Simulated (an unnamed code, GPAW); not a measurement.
# Optical response of a layer of TePtSe (model structure), part 2 of 2

A sheet has no bulk dielectric constant, so the results for TePtSe (model structure) are given per area. The cell was made here by substitution or stacking, whether or not such a phase is known. The cell is first relaxed with the unnamed code.

GPAW 26.7.0; DFT, LDA, plane-wave PAW (GPAW data sets), scalar-relativistic, RPA, optical limit.

So far: The starting structure; Relaxation.

### 3. Ground state

First the ground state: is it a metal or has it a gap?

This step: DFT, LDA, plane-wave PAW (GPAW data sets), scalar-relativistic, ground state (GPAW 26.7.0).

The cell differs from the one that the last finished run ended in (c 28.796 → 18.601 Å).

Input file gs.py:

```python
from ase import Atoms
from ase.dft.bandgap import bandgap
from gpaw import GPAW, PW, FermiDirac

atoms = Atoms(['Pt', 'Te', 'Se'],
              cell=[[3.81132486, 0.00000000, 0.00000000],
                    [-1.90566243, 3.30070415, 0.00000000],
                    [0.00000000, 0.00000000, 18.60050000]],
              scaled_positions=[[0.33333333, 0.66666667, 0.50343175],
                                [0.66666667, 0.33333333, 0.42842853],
                                [0.00000000, 1.00000000, 0.57157147]],
              pbc=[True, True, False])
atoms.calc = GPAW(mode=PW(450), xc='LDA', kpts={'size': (7, 7, 1), 'gamma': True},
                  occupations=FermiDirac(0.05), maxiter=150, txt='gs.txt')
print('energy (eV)', atoms.get_potential_energy())
print('Fermi level (eV)', atoms.calc.get_fermi_level())
print('valence electrons', atoms.calc.get_number_of_electrons())
print('gap (eV)', bandgap(atoms.calc, output=None)[0])
print('direct gap (eV)', bandgap(atoms.calc, direct=True, output=None)[0])
atoms.calc.write('gs.gpw')
```

The run is started by

```bash
OMP_NUM_THREADS=1 python gs.py
```

Numbers of over 12 decimals in the logs are rounded to 6 here.

Log:

```text
__  _  _
 | _ |_)|_||  |
 |__||  | ||/\| - 26.7.0

Versions:
  Python: 3.12.14
  ASE:    3.29.0
  Numpy:  2.5.5
  Scipy:  1.18.1
  Libxc:  7.0.0

Input parameters:
  mode=PW(ecut=450.000000),
  kpts=MonkhorstPack(size=(7, 7, 1), gamma=True),
  maxiter=150,
  occupations=Occupations(name='fermi-dirac', width=0.05, fixmagmom=False),
  xc=XC(name='LDA')

Diagonalizing LCAO Hamiltonian
Converting LCAO to pw mode

         Se

            Pt

                Te

Atoms  # Å, Bohr magnetons
|   | symbol |         x |        y |         z |    initial magnetic moments |
| 0 |     Pt | -0.000000 | 2.200469 |  9.364082 | ( 0.0000,  0.0000,  0.0000) |
| 1 |     Te |  1.905662 | 1.100235 |  7.968985 | ( 0.0000,  0.0000,  0.0000) |
| 2 |     Se | -1.905662 | 3.300704 | 10.631515 | ( 0.0000,  0.0000,  0.0000) |

Unit cell  # Å
| periodic |         x |        y |         z |   lengths |     angles |
|      yes |  3.811325 | 0.000000 |  0.000000 |  3.811325 |  90.000000 |
|      yes | -1.905662 | 3.300704 |  0.000000 |  3.811325 |  90.000000 |
|       no |  0.000000 | 0.000000 | 18.600500 | 18.600500 | 120.000000 |

Number of symmetries: 6
Symmetry operations  # r_c * U_cc + t_c -> r_c
|   | kind |            matrix            |
| 0 |  σ   |  1, 1, 0,  0,-1, 0,  0, 0, 1 |
| 1 |  E   |  1, 0, 0,  0, 1, 0,  0, 0, 1 |
| 2 |  C3  |  0, 1, 0, -1,-1, 0,  0, 0, 1 |
| 3 |  σ   |  0,-1, 0, -1, 0, 0,  0, 0, 1 |
| 4 |  σ   | -1, 0, 0,  1, 1, 0,  0, 0, 1 |
| 5 |  C3  | -1,-1, 0,  1, 0, 0,  0, 0, 1 |

BZ-sampling:
  Number of BZ points: 49
  Number of IBZ points: 8

  Monkhorst-Pack size: [7, 7, 1]
  Monkhorst-Pack shift: [0, 0, 0]

K-points  # in reciprocal-cell coordinates
|   |                                coordinates |     weight |
| 0 | (  0.00000000,   0.00000000,   0.00000000) | 0.02040816 |
| 1 | (  0.14285714,   0.00000000,   0.00000000) | 0.12244898 |
| 2 | (  0.28571429,  -0.14285714,   0.00000000) | 0.12244898 |
| 3 | (  0.28571429,   0.00000000,   0.00000000) | 0.12244898 |
| 4 | (  0.42857143,  -0.14285714,   0.00000000) | 0.24489796 |
| 5 | (  0.42857143,   0.00000000,   0.00000000) | 0.12244898 |
| 6 | (  0.42857143,   0.28571429,   0.00000000) | 0.12244898 |
| 7 | (  0.42857143,   0.42857143,   0.00000000) | 0.12244898 |

Plane wave coefficients: 5141
Cutoff: 450.000000 eV

Spin-components: 1 (collinear spins)
Bands:           20
Projectors:      16
Spin-degeneracy: 2
Datatype:        complex128

Parallelization:
  kpt:    1
  domain: 1
  band:   1

Density:
  Valence electrons: 28.0
  Components: 1
  Grid points: [20 20 96]
  Charge: 0.0  # |e|

Potential:
  Grid points: [20 20 96]

species:
  Pt:
    name:    Platinum
    id:
    Z:       78.0
    valence: 16
    core:    62
    charge:  0.0  # [|e|]
    compensation charges:
      type: gauss
      rc: 0.41  # [Å]
      lmax: 2
    cutoffs:
      filter: 2.26  # [Å]
      core: 2.26  # [Å]
    projectors
    | kind |    occ | energy [eV] | rcut [Å] |
    |   6s |  1.000 |      -5.930 |    1.307 |
    |   5p |  6.000 |     -56.318 |    1.371 |
    |   6p |  0.000 |      -0.962 |    1.371 |
    |   5d |  9.000 |      -6.387 |    1.307 |
    |    s |        |      21.281 |    1.307 |
    |    d |        |      20.825 |    1.307 |

    Using partial waves for Pt as LCAO basis

  Te:
    name:    Tellurium
    id:
    Z:       52.0
    valence: 6
    core:    46
    charge:  0.0  # [|e|]
    compensation charges:
      type: gauss
      rc: 0.36  # [Å]
      lmax: 2
    cutoffs:
      filter: 2.09  # [Å]
      core: 3.17  # [Å]
    projectors
    | kind |    occ | energy [eV] | rcut [Å] |
    |   5s |  2.000 |     -15.337 |    1.180 |
    |   5p |  4.000 |      -6.113 |    1.196 |
    |    s |        |      11.875 |    1.180 |
    |    p |        |      21.098 |    1.196 |
    |    d |        |       0.000 |    1.238 |

    Using partial waves for Te as LCAO basis

  Se:
    name:    Selenium
    id:
    Z:       34.0
    valence: 6
    core:    28
    charge:  0.0  # [|e|]
    compensation charges:
      type: gauss
      rc: 0.27  # [Å]
      lmax: 2
    cutoffs:
      filter: 1.77  # [Å]
      core: 2.67  # [Å]
    projectors
    | kind |    occ | energy [eV] | rcut [Å] |
    |   4s |  2.000 |     -17.472 |    0.847 |
    |   4p |  4.000 |      -6.656 |    1.005 |
    |    s |        |       9.739 |    0.847 |
    |    p |        |      20.555 |    1.005 |
    |    d |        |       0.000 |    0.847 |

    Using partial waves for Se as LCAO basis

Reference energy: -750751.418653  # eV

eigensolver:
  PPCG
  Converge bands: occupied
  niter=2

density mixing:
  MSR1-Mixer
  Pratt-step length: 0.05
  Maximum mixing coefficient: 0.75
  Old densities: 10
  SVD Regularization: 0.005
  Good broyden scale: 1.0
  Trust region scale: 1.0
  Backstep threshold: 4.0
  History deletion threshold: 6.0
  Fourier metric: weight=20.0, sigma=0.015

occupation numbers:
  Fermi-Dirac:
    width: 0.0500  # eV

poisson solver:
  ecut: 3600.000000  # eV

xc functional:
  name: None

convergence criteria:
- Maximum [total energy] change in last 3 cyles: 0.0005 eV / valence electron
- Maximum integral of absolute [dens]ity change: 0.0001 electrons / valence electron
- Maximum integral of absolute [eigenst]ate change: 4e-08 eV^2 / valence electron
maximum number of iterations: 150

SCF iterations
|iter     |      energy | eigst |  dens |
|iter:   1||  -17.698491 | +0.23 |       |
|iter:   2||  -17.420784 | -1.38 | -1.10 |
|iter:   3||  -16.873579 | -1.40 | -1.16 |
|iter:   4||  -16.920929 | -1.83 | -1.54 |
|iter:   5||  -16.799868 | -1.94 | -1.56 |
|iter:   6||  -16.783809 | -3.02 | -1.95 |
|iter:   7||  -16.783217 | -3.91 | -2.63 |
|iter:   8||  -16.783193c| -4.52 | -3.07 |
|iter:   9||  -16.783197c| -5.09 | -3.81 |
|iter:  10||  -16.783198c| -5.60 | -4.42c|
|iter:  11||  -16.783198c| -6.07 | -4.83c|
|iter:  12||  -16.783199c| -6.54 | -5.19c|
|iter:  13||  -16.783199c| -6.98 | -5.90c|
|iter:  14||  -16.783199c| -7.40c| -6.40c|

Converged in 14 steps
Energy contributions relative to reference atoms: (reference = -750751.418653)

Energy contributions:
  Kinetic:           8.397215
  Coulomb:          -9.795432
  Zero:             -0.541512
  External:          0.000000
  Xc:              -14.843463
  Entropy:          -0.000011
  Spinorbit:         0.000000
  ----------------------------
  Free energy:     -16.783204
  Extrapolated:    -16.783199

dipole moment: (-6.212811, -12.654288, -0.074369)  # |e|*Ang

Fermi level: -1.239
Eigenvalues  # (at kpt = [0.000, 0.000, 0.000])
| band index |      eig [eV] | occ [0-2] |
|          0 |       -54.803 |     2.000 |
|        ... |               |           |
|          6 |        -7.073 |     2.000 |
|          7 |        -7.044 |     2.000 |
|          8 |        -5.018 |     2.000 |
|          9 |        -5.017 |     2.000 |
|         10 |        -3.458 |     2.000 |
|         11 |        -2.383 |     2.000 |
|         12 |        -1.707 |     2.000 |
|         13 |        -1.707 |     2.000 |
|         14 |         1.138 |     0.000 |
|         15 |         1.138 |     0.000 |
|         16 |         2.201 |     0.000 |
|         17 |         3.218 |     0.000 |
|         18 |         3.450 |     0.000 |
|         19 |         3.855 |     0.000 |

Gap: 0.974 eV
Transition (v -> c):
  (s=0, k=0, n=13, [0.00, 0.00, 0.00]) -> (s=0, k=6, n=14, [0.43, 0.29, 0.00])
Direct/indirect transitions are different
Direct gap: 1.520 eV
Transition at: (s=0, k=2, n=13, [0.29, -0.14, 0.00])
vacuum-level: 3.708  # V

--- standard output ---
energy (eV) -16.783199
Fermi level (eV) -1.238504
valence electrons 28.0
gap (eV) 0.974441
direct gap (eV) 1.520434
```

This step gave:

| Property | Result |
| --- | --- |
| energy | -16.78 eV |
| Fermi energy | -1.239 eV |
| gap on the k-mesh | 0.9744 eV |
| direct gap on the mesh | 1.520 eV |
| electrons | 28 |

There is a gap, 0.97 eV on this mesh (points off the mesh can give less), so no carriers' term is needed.

### 4. Bands for the response

At the fixed density, many empty bands are solved on the mesh of the response, since the spectrum sums over them.

This step: DFT, LDA, plane-wave PAW (GPAW data sets), scalar-relativistic, bands at fixed density (GPAW 26.7.0).

Input file nscf.py:

```python
from ase.dft.bandgap import bandgap
from gpaw import GPAW, FermiDirac

calc = GPAW('gs.gpw').fixed_density(kpts={'size': (18, 18, 1), 'gamma': True}, nbands=59, convergence={'bands': 53},
                                    occupations=FermiDirac(0.001), txt='nscf.txt')
print('gap (eV)', bandgap(calc, output=None)[0])
print('direct gap (eV)', bandgap(calc, direct=True, output=None)[0])
print('top band over the Fermi level (eV)', min(calc.get_eigenvalues(kpt=k)[52] for k in range(len(calc.get_ibz_k_points()))) - calc.get_fermi_level())
calc.write('full.gpw', mode='all')
```

The run is started by

```bash
OMP_NUM_THREADS=1 python nscf.py
```

Log:

```text
Diagonalizing LCAO Hamiltonian
Converting LCAO to pw mode
convergence criteria:
- Maximum integral of absolute [eigenst]ate change: 4e-08 eV^2 / valence electron
maximum number of iterations: 150

SCF iterations
|iter     |      energy | eigst |  dens |
|iter:   1||             | +3.49 |       |
|iter:   2||             | +2.07 |       |
|iter:   3||             | +1.11 |       |
|iter:   4||             | -0.06 |       |
|iter:   5||             | -1.09 |       |
|iter:   6||             | -2.00 |       |
|iter:   7||             | -2.77 |       |
|iter:   8||             | -3.57 |       |
|iter:   9||             | -4.28 |       |
|iter:  10||             | -5.03 |       |
|iter:  11||             | -5.69 |       |
|iter:  12||             | -6.36 |       |
|iter:  13||             | -6.92 |       |
|iter:  14||             | -7.39 |       |
|iter:  15||             | -7.76c|       |
SCF steps: 15
  __  _  _
 | _ |_)|_||  |
 |__||  | ||/\| - 26.7.0

Versions:
  Python: 3.12.14
  ASE:    3.29.0
  Numpy:  2.5.5
  Scipy:  1.18.1
  Libxc:  7.0.0

Input parameters:
  mode=PW(ecut=450.000000),
  convergence={'bands': 53},
  gpts=array([20, 20, 96]),
  kpts=MonkhorstPack(size=(18, 18, 1), gamma=True),
  maxiter=150,
  nbands=59,
  occupations=Occupations(name='fermi-dirac', width=0.001, fixmagmom=False),
  parallel={},
  xc=XC(name='LDA')

--- standard output ---
gap (eV) 0.971850
direct gap (eV) 1.218613
top band over the Fermi level (eV) 17.624059
```

Read-outs, printed or worked out from the files:

```
gap on the k-mesh      : 0.9718 eV
direct gap on the mesh : 1.219 eV
```

### 5. Dielectric function, RPA

Transitions between filled and empty bands, summed over the zone, give the optical response, so mesh, band count and broadening shape it.

The induced potential is part of this response.

This step: DFT, LDA, plane-wave PAW (GPAW data sets), scalar-relativistic, RPA, optical limit (GPAW 26.7.0).

Input file df.py:

```python
from gpaw.response.df import DielectricFunction

df = DielectricFunction('full.gpw', frequencies={'type': 'nonlinear', 'domega0': 0.03, 'omega2': 8},
                        ecut=80,
                        eta=0.1,
                        nbands=53,
                        truncation='2D',
                        txt='df.txt')
for direction in ['x', 'z']:
    df.get_polarizability(xc='RPA', direction=direction, filename=f'df_{direction}.csv')
```

The run is started by

```bash
OMP_NUM_THREADS=1 python df.py
```

Log:

```text
Using integrator: PointIntegrator
NonLinearFrequencyDescriptor(from 0.000 to 72.933 eV, 510 points)
Nonperiodic BCs:  [False False  True]
Using integrator: PointIntegrator
NonLinearFrequencyDescriptor(from 0.000 to 72.933 eV, 510 points)
Nonperiodic BCs:  [False False  True]

Calculating chi0 body with:
    Ground state adapter containing:
    Number of spins: 1
    Number of kpoints: 324
    Number of irreducible kpoints: 37
    Number of completely occupied states: 14
    Number of partially occupied states: 14

    Linear response parametrization:
    q_c: [0.0, 0.0, 0.0]
    Number of frequency points: 510
    Planewave cutoff: 80.0
    Number of bands: 53
    Number of planewaves: 381
    Broadening (eta): 0.1

Integrating chi0 body.

Symmetries of q_c:
    Direct symmetries (Uq -> q): 6
    Indirect symmetries (TUq -> q): 6
In total 12 allowed symmetries.

37 groups of equivalent kpoints. 88.580247% reduction.

Integral kind: spectral function

Calculating chi0 optical extensions with:
    Ground state adapter containing:
    Number of spins: 1
    Number of kpoints: 324
    Number of irreducible kpoints: 37
    Number of completely occupied states: 14
    Number of partially occupied states: 14

    Linear response parametrization:
    Number of frequency points: 510
    Planewave cutoff: 80.0
    Number of bands: 53
    Number of planewaves: 381
    Broadening (eta): 0.1
Integrating chi0 head and wings.

Symmetries of q_c:
    Direct symmetries (Uq -> q): 6
    Indirect symmetries (TUq -> q): 6
In total 12 allowed symmetries.

37 groups of equivalent kpoints. 88.580247% reduction.

Integral kind: spectral function wings
```

Read-outs, printed or worked out from the files:

```
static polarisability along x : 8.804 Å
```

The absorbance of the free sheet, E ∥ x has structure finer than the step of the table below, so its rows give means over 1 eV, whole bins alone (the curve runs from 0 to 17.6 eV). Peaks (eV: height): 1.6: 13.2, 1.8: 11.9, 2.9: 10.9, 5.8: 15.5, 6.7: 15.1, 11.3: 9.36.

Sum at mesh points, not converged in k; values under the direct gap are tails of Lorentzian lines. Absorbance of the free sheet, E ∥ x against photon energy; means over each step:

| photon energy (eV) | absorbance of the free sheet, E ∥ x (%) |
| --- | --- |
| 1 | 3.28 |
| 2 | 9.67 |
| 3 | 9.49 |
| 4 | 7.64 |
| 5 | 8.70 |
| 6 | 13.8 |
| 7 | 10.7 |
| 8 | 5.73 |
| 9 | 6.01 |
| 10 | 6.47 |
| 11 | 7.96 |
| 12 | 6.99 |
| 13 | 6.19 |
| 14 | 5.14 |
| 15 | 4.79 |
| 16 | 4.64 |
| 17 | 3.80 |

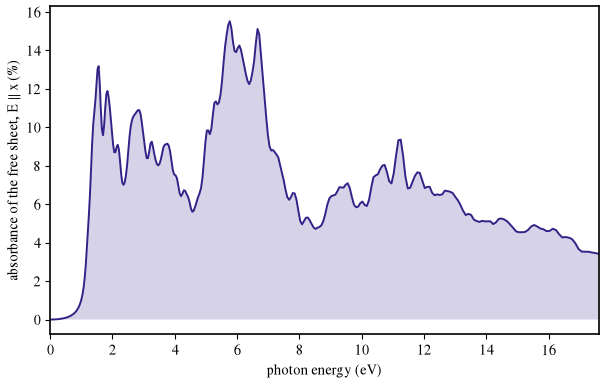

Absorbance of the free sheet, E ∥ x against photon energy.

The Im polarisability per area has structure finer than the step of the table below, so its rows give means over 1 eV, whole bins alone (the curve runs from 0 to 17.6 eV). Peaks (eV: height): E ∥ x 1.5: 15.6, 2.7: 6.97, 5.8: 5.05; E ∥ z 13.6: 0.308, 16.7: 0.473.

Sum at mesh points, not converged in k; values under the direct gap are tails of Lorentzian lines. Table of Im polarisability per area by photon energy; means over each step:

| photon energy (eV) | E ∥ x (Å) | E ∥ z (Å) |
| --- | --- | --- |
| 1 | 4.37 | 0.00323 |
| 2 | 8.89 | 0.0330 |
| 3 | 5.61 | 0.0344 |
| 4 | 3.31 | 0.0495 |
| 5 | 2.99 | 0.0643 |
| 6 | 4.23 | 0.105 |
| 7 | 2.76 | 0.130 |
| 8 | 1.20 | 0.128 |
| 9 | 1.11 | 0.127 |
| 10 | 1.09 | 0.162 |
| 11 | 1.24 | 0.182 |
| 12 | 0.988 | 0.254 |
| 13 | 0.801 | 0.267 |
| 14 | 0.609 | 0.270 |
| 15 | 0.528 | 0.268 |
| 16 | 0.479 | 0.359 |
| 17 | 0.366 | 0.463 |

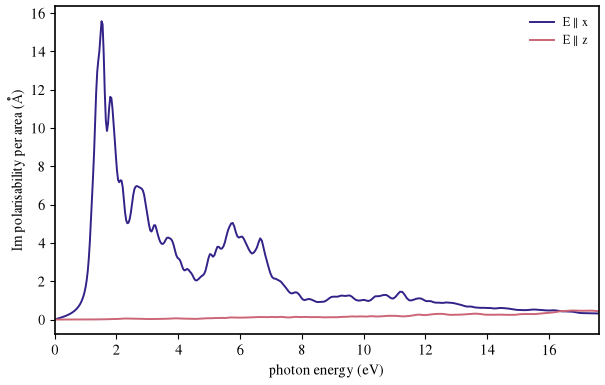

Im polarisability per area, plotted against photon energy.

### 6. What came out

```
static polarisability along x : 8.80 Å
```

At this level (LDA, RPA) the TePtSe sheet has a static in-plane polarisability of 8.80 Å and absorbs 8.1 % of green light at normal incidence. On the mesh the gap is 0.97 eV and the least direct gap 1.22 eV, so on this mesh the band edges lie at different points. Excitons and phonon-assisted transitions are missing; LDA gaps are as a rule too small, which pulls the onset down and the polarisability up. Spin-orbit coupling is left out although heavy atoms are present. The curves end at 18 eV, about where the summed bands run out. GPAW gives the polarisability directly, with the Coulomb interaction cut off across the sheet. In this version of GPAW the matrix elements of the optical limit are incomplete, which can lower ε − 1 by up to a tenth where first-row anions or d states rule, and shift it by more in d metals. The sum runs over mesh points 0.11 Å⁻¹ apart with no interpolation, so peaks are partly noise of the mesh; over so small a direct gap single mesh points weigh heavily, so ε∞, n and their changes from run to run can be far off. Besides steps told in other documents, this task had 1 run with a known fault of program or setting; those not told in a step above aren't shown.

[Machine, clock and banner lines and Python warnings are left out of the logs.]

[Logs are printed without paths, hosts, clocks, repeated set-up lines and the standing remarks that a program may print on its own settings, such as how far it seeks lower states.]

[Hosts, paths, dates, database ids (printed as entryN), source tags and the programs' standing remarks are cut or masked in the printed files.]
